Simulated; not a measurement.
# GdNiSi₂: which moments are parallel?

GdNiSi₂ in the orthorhombic space group Cmcm. Collinear spins, PBEsol+U. Red arrows stand for moments up, blue ones for moments down; the arrows' direction in space is only a way to draw them. Other atoms are drawn small. Thin lines mark a cell that repeats in the calculation.

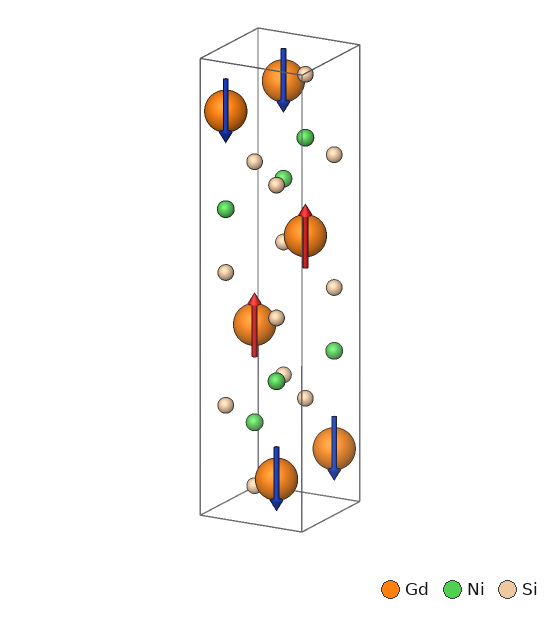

The Gd atoms carry 7.07 μB each, as the program attributes them to the atoms. Counted once each, as many moments point up as down, so the order is antiferromagnetic; the picture shows some atoms more than once. Seen from any one Gd atom, both Gd at 3.98 Å are parallel; both Gd at 4.00 Å are parallel; both Gd at 4.04 Å are parallel; all four Gd at 5.48 Å are antiparallel. Whether this order is the lowest in energy takes runs of other orders to tell.

The run (SCF, PBEsol+U, spin-polarised, GdSi2Ni, 16 atoms, k-mesh 5×10×8, cutoff 420 eV) took 72 s on 8 threads of Arm Neoverse V1, shared host.
